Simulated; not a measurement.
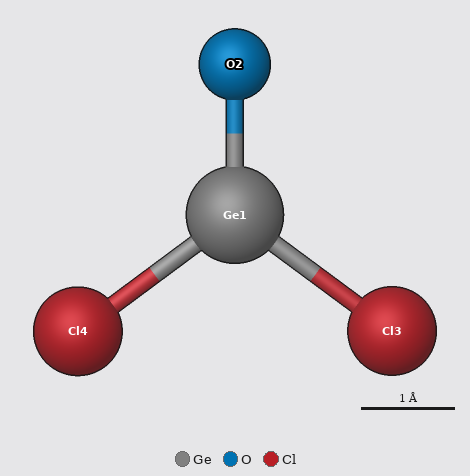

*The input geometry (ball-and-stick view, seen on its broad side; atoms are numbered from 1 in the order of the input). Sticks mark near contacts.*

# Run report: GeCl2O, single-point calculation

System: GeCl2O.
Method: RHF-MP2, frozen core/def2-QZVPP.

The geometry comes from this level: PBE0-D4/def2-TZVP.

Input
```yaml
crystal:
  periodic: [false, false, false]
  atoms:
    - {symbol: Ge, position_ang: [0.603449, 0.288291, 0.798049]}
    - {symbol: O, position_ang: [1.916691, -0.251716, 0.012212]}
    - {symbol: Cl, position_ang: [-0.060449, 2.286809, 0.911818]}
    - {symbol: Cl, position_ang: [-0.767205, -0.873704, 1.902158]}
basis:
  gaussian: {orbitals: "def2-QZVPP.json"}
correlation: {method: mp2}
```

Run on 8 threads of Intel Xeon, 31 GiB of memory available, shared host.

Launched with:
```bash
dft run in.yaml --threads 8 --pin off --events-out ev --progress --plain --max-ram 19148MiB
```

The program's output
```
Functional definition: HF
  name "HF"
  cite "Fock, Z. Phys. 61, 126 (1930) doi:10.1007/BF01340294"
  parent pbe
  exchange = exact_x
  correlation = 0
1813 factors; integrals over basis functions are off by at most 4.5e-4 eV
mean field evaluation 1: about -83517.6135 eV, gradient 5.1e1 eV
mean field evaluation 2: about -83517.7520 eV, gradient 5.1e1 eV
mean field evaluation 4: about -83522.7057 eV, gradient 4.1e0 eV
mean field evaluation 8: about -83522.7672 eV, gradient 4.0e-1 eV
mean field evaluation 16: about -83522.7686 eV, gradient 2.9e-6 eV
mean field -83522.76859157 eV, -3069.4051319741 hartree, gradient 2.9e-6 eV, S^2 0.000000; 0 other end points of the search recorded, 0 dependent functions left out
20 core orbitals not correlated: weight in the atoms' cores, before any rotation towards them, 1.000 or more for the frozen orbitals, at most 0.000 for the correlated occupied ones
reference -83522.76859157 eV, -3069.4051319741 hartree; 17, 17 occupied and 249, 249 virtual orbitals, 1813 factors
second order -32.09826153 eV of doubles, -0.00000000 eV of singles
Total energy: -83554.86685310 eV, -3070.5847213285 hartree
```

Summary

- outcome: converged
- total energy: −83554.8669 eV
- mean-field energy: −83522.7686 eV
- SCF solution under orbital rotations: stable
- wall time: 2.5 s (CPU time 17 s)
- peak memory: 0.95 GiB
